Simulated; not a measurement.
# Run report: CH3AlSi2, single-point calculation

System: CH3AlSi2.
Method: RKS r2SCAN-D4/def2-TZVPP.

The geometry comes from this level: PBE0-D4/def2-TZVP.

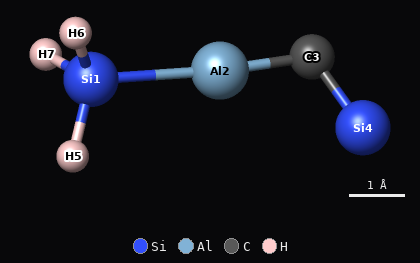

Fig. 1: The structure (ball-and-stick view, seen at a tilt; atoms are numbered from 1 in the order of the input). Sticks mark near contacts. Bond lengths as drawn: Al–C 1.78 Å, Al–Si 2.45 Å, C–Si 1.69 Å and H–Si 1.49 Å.

### Results in brief

| quantity | value |
| --- | --- |
| outcome | converged |
| total energy | −23432.9344 eV |
| mean-field energy | −23432.8941 eV |
| dispersion energy | −0.0403 eV |
| SCF solution under orbital rotations | stable |
| hardware | 2 threads of Arm Neoverse V1, 23 GiB of memory available, shared host |
| wall time | 4.7 s (CPU time 8.9 s) |
| peak memory | 0.25 GiB |

### Input
```yaml
crystal:
  periodic: [false, false, false]
  atoms:
    - {symbol: Si, position_ang: [-0.728288, 1.148481, -0.506826]}
    - {symbol: Al, position_ang: [0.683612, -0.588886, 0.476443]}
    - {symbol: C, position_ang: [1.794878, -1.743097, 1.254483]}
    - {symbol: Si, position_ang: [1.302707, -3.319775, 0.898615]}
    - {symbol: H, position_ang: [-1.511879, 0.570776, -1.630044]}
    - {symbol: H, position_ang: [-1.661084, 1.675039, 0.523759]}
    - {symbol: H, position_ang: [0.120054, 2.257472, -1.016431]}
basis:
  gaussian: {orbitals: def2-TZVPP}
hamiltonian: {xc: r2scan, dispersion: d4}
```

Launch command:
```bash
dft run in.yaml --threads 2 --pin off --events-out ev --progress --plain --max-ram 4352MiB
```

### What the program printed
```
Functional definition: r2SCAN
  name "r2SCAN"
  cite "Furness, Kaplan, Ning, Perdew & Sun, J. Phys. Chem. Lett. 11, 8208 (2020) doi:10.1021/acs.jpclett.0c02405"
  cite "Furness, Kaplan, Ning, Perdew & Sun, J. Phys. Chem. Lett. 11, 9248 (2020) doi:10.1021/acs.jpclett.0c03077"
  parent r2scan
  parameter k0 = 0.174
  parameter k1 = 0.065
  parameter a1 = 4.9479
  exchange = r2scan_x(k0 = k0, k1 = k1, a1 = a1)
  correlation = r2scan_c
1202 factors; their error is unknown
mean field evaluation 1: about -23413.4887 eV, gradient 8.5e1 eV
mean field evaluation 2: about -23308.6973 eV, gradient 1.4e2 eV
mean field evaluation 4: about -23431.5830 eV, gradient 2.1e1 eV
mean field evaluation 8: about -23432.9284 eV, gradient 3.3e-1 eV
mean field evaluation 16: about -23432.8941 eV, gradient 1.7e-4 eV
mean field -23432.89409475 eV, -861.1429745959 hartree, gradient 2.6e-5 eV, S^2 0.000000; 0 other end points of the search recorded, 0 dependent functions left out
reference -23432.89410796 eV, -861.1429750813 hartree; 25, 25 occupied and 174, 174 virtual orbitals, 1202 factors
Total energy: -23432.93436682 eV, -861.1444545674 hartree
```
